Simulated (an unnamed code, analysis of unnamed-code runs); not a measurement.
# P_B (−1) in a 54-atom cell of BP (F-43m), part 2 of 2

One charge state (−1) of a antisite in BP (F-43m), run in a cell of 54 host atoms with 1 B taken out and 1 P put in.

unnamed code; plane-wave PAW DFT, PBE; relaxation and single points of a defect supercell at fixed charge in a uniform background.

So far: Starting point; Relaxation, PBE.

In doubt: warnings of the run leave room for a lower electronic state (step 2), so energies may not be the lowest and differences between runs may mislead.

**2. Relaxation, PBE (continued)**

Level of this step: plane-wave PAW DFT, PBE; relaxation of all atoms of a defect supercell at fixed charge in a uniform background; PAW set soft_1 (unnamed code).

The steps of the relaxation:

| step | energy less that of the first step (eV) | largest force component (eV/Å) |
| --- | --- | --- |
| 1 | 0.0000 | 4.1565 |
| 2 | -3.1287 | 1.4399 |
| 3 | -3.6999 | 0.6434 |
| 4 | -3.6001 | 2.1529 |
| 5 | -3.8591 | 0.1732 |
| 6 | -3.8021 | 0.5934 |
| 7 | -3.8737 | 0.1048 |
| 8 | -3.8741 | 0.1502 |
| 9 | -3.8787 | 0.0490 |
| 10 | -3.8793 | 0.0330 |
| 11 | -3.8795 | 0.0169 |
| 12 | -3.8796 | 0.0096 |

Relaxation steps 4, 6 were tried and not accepted.

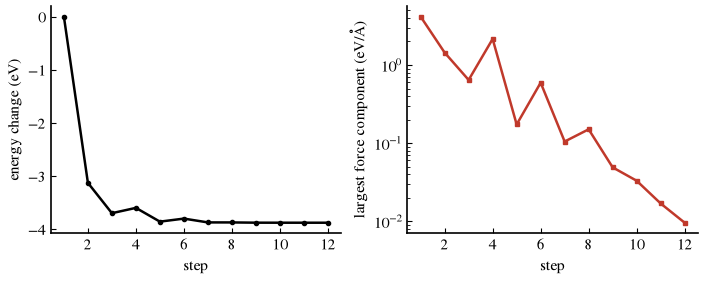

Energy and largest force along the relaxation.

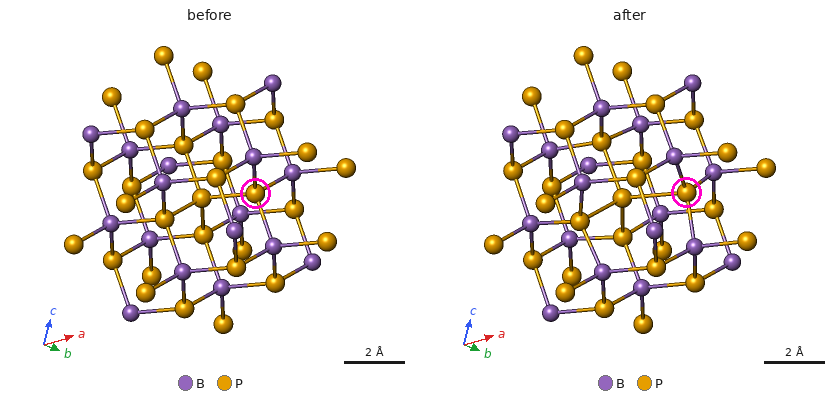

Before and after: the atoms that start within 5 Å of the centre. P40, which moves most, is ringed if it is among them.

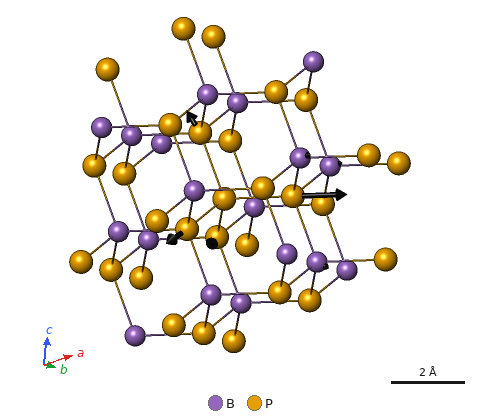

Displacements in the relaxation from the typed sites near the centre, exaggerated, the mean shift taken out; the longest in the cell stands for 0.41 Å.

The atoms that moved most (Å, from the sites as typed, ahead of the random displacement, the mean shift of all atoms taken out):

| atom | dx | dy | dz | length |
| --- | --- | --- | --- | --- |
| P40 | -0.242 | 0.237 | 0.237 | 0.414 |
| P22 | -0.118 | -0.139 | -0.139 | 0.229 |
| P28 | 0.119 | -0.089 | 0.061 | 0.161 |
| P24 | 0.118 | 0.061 | -0.089 | 0.160 |
| B9 | -0.036 | 0.006 | 0.031 | 0.048 |
| B5 | -0.036 | 0.031 | 0.006 | 0.048 |
| B11 | -0.004 | 0.026 | 0.026 | 0.037 |
| B45 | -0.016 | -0.016 | -0.007 | 0.023 |

The largest force component ends at 0.0096 eV/Å, within the tolerance of 0.01 eV/Å. The energy fell by 3.88 eV, counted from the randomly displaced start.

Neighbours of P47 at the end:

| atom | distance (Å) |
| --- | --- |
| P24 | 2.132 |
| P28 | 2.133 |
| P22 | 2.206 |
| P40 | 2.362 |
| B43 | 3.222 |
| B53 | 3.222 |
| B37 | 3.225 |
| B51 | 3.225 |
| B11 | 3.234 |
| B45 | 3.239 |
| B41 | 3.239 |
| B25 | 3.240 |
| B35 | 3.240 |
| B29 | 3.241 |
| B9 | 3.247 |
| B5 | 3.247 |

**3. Levels and charges at this geometry**

The relaxed structure is kept and the sampling changed to a 2×2×2 shifted mesh. This run also reports how far each state near the gap is spread, and the spin density at the nuclei.

The sampling is now a 2×2×2 shifted mesh.

qm1_M1.point/input.yaml

```yaml
crystal:
  checkpoint: "../qm1_M1.relax_smeared.run"
  host: checkpoint
total_charge: -1
basis:
  ecutwfc: 420
  xc_grid: 2
hamiltonian:
  xc: pbe
  pseudopotentials: { kind: paw, paw: { folder: soft_1 } }
kpoints:
  mp_grid: { grid: [2, 2, 2], shift: [0.5, 0.5, 0.5] }
magnetization:
  spin_polarized: true
  initial_magnetization: 1
  spin_locking: { lock_magnetization: hard }
scf:
  occupations: { method: fermi_dirac, width: 0.01 }
  max_iter: 80
output:
  forces: true
  eigenvalues: true
  charged_corrections:
    epsilon: 9.31
    static_epsilon: 9.42
    defect_position: [0.666667, 0.333333, 0.666667]
  eigenstates: { localisation: true }
  populations: true
  efg: {}
checkpoint:
  read: "../qm1_M1.relax_smeared.run"
  write: "../qm1_M1.point.run"
  compress: false
  write_wavefunctions: false
  write_every: 100000
```

Started as:

```
dft run input.yaml --threads 4 --pin off --max-ram 7536MiB --backend cpu --events-out ev --progress --plain --runs-dir out
```

Numbers of over 12 decimals in the logs are rounded to 6 here.

Log:

```text
[...]
crystal.checkpoint: the structure is that of <dir>, a `relax` run, at its step 12: its result, under pbe at a charge of -1 e; 54 atoms read, 0 with a starting moment; crystal.structure_sha256 for this input is
[...]
Crystal: 54 atoms, lattice volume = 635.029 Å³
Basis set: ecut = 420 eV, 12339 PW (Γ), exchange–correlation on 144×144×144 points (8 copies of the dense FFT grid, shifted against one another)
Bands: 164, of which v1, the nominal top of the filled ones, is band 110 counted from 1 (109 counted from 0)
Symmetry: 1 space group operations
[...]
k-points: 4 of 8 (time reversal used)
[...]
Stability of the state it starts from, as read at its close in the collinear treatment: not read negative (Ritz values of 1 − χ₀K, real part plus size of imaginary part, from 0.72 to 1.7, by its mixing steps under no symmetry); [...]
Starting moments: Σ|m| = 1 μB on 54 of 54 sites; this step starts from the density that it was given
[...]
iter 1 solved again at ethr=3.75e-4 eV; its pass at ethr=3.10e-3 eV (dr2=8.21e-1 eV) is discarded
[...]
SCF iter   9: F=-25221.137880 eV  HF=-25221.137880 eV  |F-HF|=1.04e-9  |Δ(HF+E_count)|=   4.68e-8  Δρ=4.34e-7 (↑4.34e-7 ↓4.29e-7)  dr2=7.66e-9  dr2_m=7.98e-11  M=1.000 μB ∫|m|=1.006 μB  ethr=4.57e-11  ⟨swp⟩=4.0  Hψ=3439  notcnv=0
SCF 1 converged in 9 iterations: F = -25221.137880 eV  dr2 = 7.66e-9
[...]
SCF converged after 9 iterations
[...]
Magnetization: 1.0000 μB (110.0000 up, 109.0000 down)
Absolute magnetization: 1.0060 μB (∫|ρ↑−ρ↓|, with the PAW one-centre terms)
[...]
Per-site moments (μB) at R_I (Å): [(0.00269702, 0.810854), (0.00336943, 0.793627), (0.00297946, 0.811191), [... 51 left out ...]
Free energy (F): -25221.137880 eV
[...]
Internal energy: -25221.132521 eV  (E = F + TS)
E sigma→0 (E₀):  -25221.135201 eV
Entropy (-TS):   -0.005360 eV (-0.099 meV/atom)
Fermi energy:    10.886606 (↑ 11.066884, ↓ 10.650025) eV
[...]
--- Forces (eV/Å), atoms counted from 1 ---
  atom   1  B      0.06994622     0.00344855     0.01694964
  atom   2  P     -0.53673162    -0.24230218     0.43995656
  [... 19 atoms left out ...]
  atom  22  P      0.08639505     0.29532141     0.30275926
  [... 1 atom left out ...]
  atom  24  P     -0.23432695     0.54872912    -0.65111545
  atom  25  B      0.44584994     0.11660334    -0.28315705
  [... 2 atoms left out ...]
  atom  28  P     -0.24575016    -0.64814660     0.54104248
  atom  29  B      0.07650110    -0.32628803    -0.32535272
  [... 5 atoms left out ...]
  atom  35  B      0.44504585    -0.28365100     0.11468498
  [... 4 atoms left out ...]
  atom  40  P      0.44153749    -0.85006346    -0.84534725
  [... 2 atoms left out ...]
  atom  43  B      0.27675527     0.19622549     0.17428071
  [... 3 atoms left out ...]
  atom  47  P     -0.74009705     0.54582341     0.55488078
  [... 5 atoms left out ...]
  atom  53  B      0.27772702     0.17869489     0.19749212
  [... 1 atom left out ...]
  max |Σ_I F_I| component: 7.96e-6 eV/Å
--- PAW observables at the nuclei: V_zz in 10²¹ V/m², potentials from the cell's mean, atoms counted from 1 ---
  [... 42 lines on atoms farther from the defect left out ...]
  atom  22  P  V_zz =    +7.024048   η = 0.1195   by run symmetry: allowed
            electrostatic potential = -1495.241924 V   contact ρ = 16111.174140 e/Å³   contact ρ_s (e/Å³): all electrons +0.391926, valence +0.384725
  [... 2 lines on atoms farther from the defect left out ...]
  atom  24  P  V_zz =    +5.729500   η = 0.2032   by run symmetry: allowed
[...]
atom  25  B  V_zz =    +0.103083   η = 0.8586   by run symmetry: allowed
[...]
atom  28  P  V_zz =    +5.741796   η = 0.2032   by run symmetry: allowed
[...]
atom  29  B  V_zz =    +0.106115   η = 0.6063   by run symmetry: allowed
[...]
atom  35  B  V_zz =    +0.102923   η = 0.8642   by run symmetry: allowed
[...]
atom  40  P  V_zz =    +5.362653   η = 0.0234   by run symmetry: allowed
[...]
atom  43  B  V_zz =    +0.161173   η = 0.3753   by run symmetry: allowed
[...]
atom  47  P  V_zz =    -2.207474   η = 0.1362   by run symmetry: allowed
[...]
atom  53  B  V_zz =    +0.160210   η = 0.3721   by run symmetry: allowed
[...]
--- Charged-cell corrections in eV (Makov–Payne, q = -1.000 e, ε = 9.310 of the electrons, 9.420 with the ions) ---
[...]
E_corr1          = +0.259865  (monopole, q²α_M/2εL)
  F Makov-Payne    = n/a  (the rows are of the electrons' constant alone; dft place-levels tells what screens the charge)
[...]
--- Band table (eV; the first three rows and the last of 8) ---
[...]
[... further k-points left out ...]
--- Löwdin populations: 54 sites ---
  site symbol       q [e]    m [muB]
     0      B      3.6552     0.0089
     1      P      4.3007     0.0092
  [... 19 atoms left out ...]
    21      P      4.3517     0.0605
  [... 1 atom left out ...]
    23      P      4.3561     0.0317
    24      B      3.6844     0.0113
  [... 2 atoms left out ...]
    27      P      4.3561     0.0318
    28      B      3.6835     0.0167
  [... 5 atoms left out ...]
    34      B      3.6844     0.0113
  [... 4 atoms left out ...]
    39      P      4.3947     0.0354
  [... 2 atoms left out ...]
    42      B      3.6699     0.0199
  [... 3 atoms left out ...]
    46      P      4.8691     0.1149
  [... 5 atoms left out ...]
    52      B      3.6700     0.0199
  [... 1 atom left out ...]
  spilling = 0.009770 (of n_electrons = 219.000000)
```

Elapsed: 79 s, on 4 threads of Arm Neoverse V1, shared host; peak memory 2.4 GiB.

Under PBE at a 2×2×2 shifted mesh the largest force component on this structure is 0.85 eV/Å, so it isn't at rest in these settings.

From eigenstates.tsv, first k-point; energies on the run's zero. The participation number counts the atoms that a state is spread over, of 54; bands count from 0.

| spin | band | energy (eV) | occupation | participation | largest share on | share |
| --- | --- | --- | --- | --- | --- | --- |
| down | 103 | 8.147 | 1.00 | 52.3 | B25 | 0.03 |
| down | 104 | 8.172 | 1.00 | 51.1 | P47 | 0.03 |
| down | 105 | 8.285 | 1.00 | 51.7 | B21 | 0.03 |
| down | 106 | 9.027 | 1.00 | 52.6 | B31 | 0.02 |
| down | 107 | 9.048 | 1.00 | 52.8 | P47 | 0.03 |
| down | 108 | 10.213 | 1.00 | 16.8 | P40 | 0.18 |
| down | 109 | 10.706 | 0.00 | 39.2 | P47 | 0.07 |
| down | 110 | 10.860 | 0.00 | 46.5 | P47 | 0.06 |
| down | 111 | 10.918 | 0.00 | 36.2 | P47 | 0.09 |
| down | 112 | 11.127 | 0.00 | 47.2 | P47 | 0.05 |
| down | 113 | 11.177 | 0.00 | 46.4 | P47 | 0.05 |
| up | 106 | 9.015 | 1.00 | 52.6 | B31 | 0.02 |
| up | 107 | 9.033 | 1.00 | 52.8 | P47 | 0.03 |
| up | 108 | 10.150 | 1.00 | 16.4 | P40 | 0.18 |
| up | 109 | 10.637 | 1.00 | 36.9 | P47 | 0.08 |
| up | 110 | 10.809 | 1.00 | 44.3 | P47 | 0.07 |
| up | 111 | 10.845 | 1.00 | 32.5 | P47 | 0.10 |
| up | 112 | 11.081 | 0.19 | 47.3 | P47 | 0.04 |
| up | 113 | 11.138 | 0.00 | 45.8 | P47 | 0.05 |
| up | 114 | 11.280 | 0.00 | 48.9 | P14 | 0.03 |
| up | 115 | 11.380 | 0.00 | 47.0 | P38 | 0.03 |
| up | 116 | 11.403 | 0.00 | 49.6 | P48 | 0.03 |

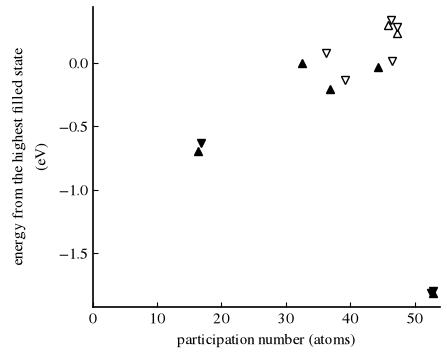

States next to the filling edge at the first k-point: energy against spread. Filled marks are occupied, open marks empty; triangles up and down are the spins.

Valence electrons by atom (Löwdin), nearest atoms first, with the excess over far atoms of the same element, which can also hold differences between inequivalent host sites (the log counts sites from 0):

| atom | distance from the centre (Å) | electrons | excess |
| --- | --- | --- | --- |
| P47 | 0.02 | 4.869 | 0.555 |
| P24 | 2.12 | 4.356 | 0.042 |
| P28 | 2.12 | 4.356 | 0.042 |
| P22 | 2.20 | 4.352 | 0.037 |
| P40 | 2.39 | 4.395 | 0.080 |
| B25 | 3.22 | 3.684 | 0.032 |
| B35 | 3.22 | 3.684 | 0.032 |
| B29 | 3.22 | 3.684 | 0.031 |

The largest moments in the atoms' spheres: P47 0.05, P22 0.02, P40 0.01, P28 0.01, P24 0.01, P32 0.01 μB.

Isotropic hyperfine couplings from the contact spin densities (Fermi contact term with core polarisation, no dipolar part), the largest:

| atom | isotope | distance from the centre (Å) | contact spin density (e/Å³) | A (MHz) |
| --- | --- | --- | --- | --- |
| P47 | 31P | 0.02 | 1.01 | 270.7 |
| P22 | 31P | 2.20 | 0.392 | 105.2 |
| P28 | 31P | 2.12 | 0.366 | 98.2 |
| P24 | 31P | 2.12 | 0.365 | 98.0 |
| P32 | 31P | 4.96 | 0.325 | 87.1 |
| P4 | 31P | 4.96 | 0.277 | 74.3 |
| P40 | 31P | 2.39 | 0.262 | 70.4 |
| P52 | 31P | 3.77 | 0.228 | 61.2 |
| P38 | 31P | 3.77 | 0.227 | 61.0 |
| P20 | 31P | 4.95 | 0.220 | 59.1 |

From the caveats of place-levels on the PBE run of this state at a 2×2×2 shifted mesh, each cut to its opening words:

- charge −1 (1 μB): it parts from the run at its places by a charge that spreads by about 2.2 Å along one vector (1.4 Å or more is wide), by its potential at epsilon 9.31, taken [...]
- charge −1 (1 μB): the host's ions (past the first shell or, of a walk that freed a part, those that it held) aren't shown at rest: they stand up to 0.056 Å off their sites, 6.60 [...]
- charge −1 (1 μB): its moments are held at its close (magnetization.spin_locking), by a field of 0.180 eV a Bohr magneton, and its energy and levels are of the state that this [...]

**4. What came out**

* charge: −1
* total moment: 1.00 μB, locked in the input
* energy gained in the first finished relaxation of this state as set up: 3.88 eV, from the randomly displaced start
* largest displacement from the ideal sites: 0.41 Å
* neighbours of P47: P 2.13, P 2.13, P 2.21, P 2.36, B 3.22, B 3.22, B 3.22, B 3.23, B 3.23, B 3.24, B 3.24, B 3.24, B 3.24, B 3.24 Å
* move of P47 off its site: 0.02 Å
* states at the filling edge: filled in part

In words: At charge −1 the cell relaxes by 3.88 eV from its start (a figure that depends in part on that start) in its first finished relaxation; after the last one (PBE) atoms stand up to 0.41 Å from the ideal sites. place-levels (PBE) holds charge −1 at 1 μB, and puts (−1/−2) at 1.25 eV (with band filling) above the valence top, with a gap of 1.25 eV. The energy fell by 3.880 eV from the randomly displaced start; against the sites as typed, P40 ends farthest off, by 0.41 Å, once the mean shift is taken out. Against a neutral run at the same places, place-levels reads the difference in charge as wide (2.23 Å where it is widest against the cell, wide from 1.36 Å); the carrier so read can be that of either run. Under PBE at a 2×2×2 shifted mesh, some levels at the filling edge are filled in part, under a smearing of 0.01 eV. Under PBE the spin or a carrier reads as spread out; as far as it is, those hyperfine couplings shrink as the cell grows and aren't those of a centre alone. Limits: PBE makes the gap too small and tends to spread out bound carriers; force components of up to 0.85 eV/Å remain in a run at the final settings.

[Logs are printed without paths, hosts, clocks, repeated set-up lines and the standing remarks that a program may print on its own settings, such as how far it seeks lower states.]

[Hosts, paths, dates, database ids (printed as entryN), source tags and the programs' standing remarks are cut or masked in the printed files.]

[A defect's name tells the site on which it was built; relaxed atoms can leave that site.]

[For some hosts the program warned that the k-mesh of the response run may be too coarse for force constants and the static dielectric constant; such warnings are not shown here.]
